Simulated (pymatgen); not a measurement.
# X-ray and neutron powder patterns of LiCuO₂

LiCuO₂ in the orthorhombic space group Pnnm, with a = 5.149 Å, b = 5.338 Å and c = 2.756 Å (computed by DFT). The two patterns below are simulations from the same structure, for Cu Kα radiation (1.5418 Å) and neutrons of 1.622 Å (without magnetic scattering). The axis Q = 4π sin θ/λ doesn’t depend on the wavelength, so lines of the same planes stand at the same place.

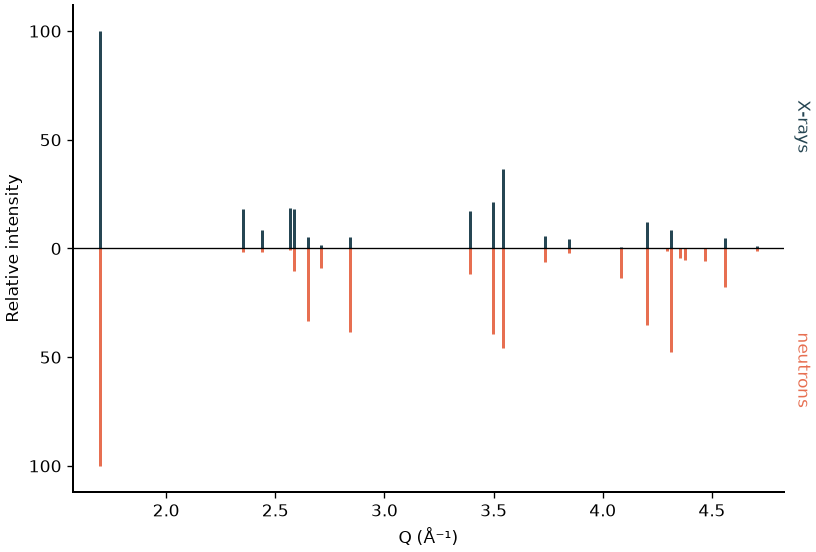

(110), at d = 3.706 Å, is the strongest line with both in the range shown. (301) goes from 9 % with X-rays to 48 % with neutrons. X-rays scatter from electrons, so Cu with 29 of them outweighs Li with 3, and the atoms' scattering falls off towards high Q. Neutrons scatter from nuclei, without such a fall-off, and with scattering lengths that have nothing to do with the number of electrons: 7.7 fm for Cu, 5.8 fm for O and −1.9 fm for Li. The negative sign of Li means a phase opposite to that of the other nuclei. Both patterns are scaled to their strongest line in the range shown; lines under about 0.5 % are missing. Whether LiCuO₂ takes this structure at room conditions isn't tested here.

Wall times of the underlying runs (pymatgen, LiCuO2), all on 1 thread of Arm Neoverse V1, shared host:

| run | wall time |
| --- | --- |
| X-ray powder pattern | 1.5 s |
| neutron powder pattern | 1.5 s |
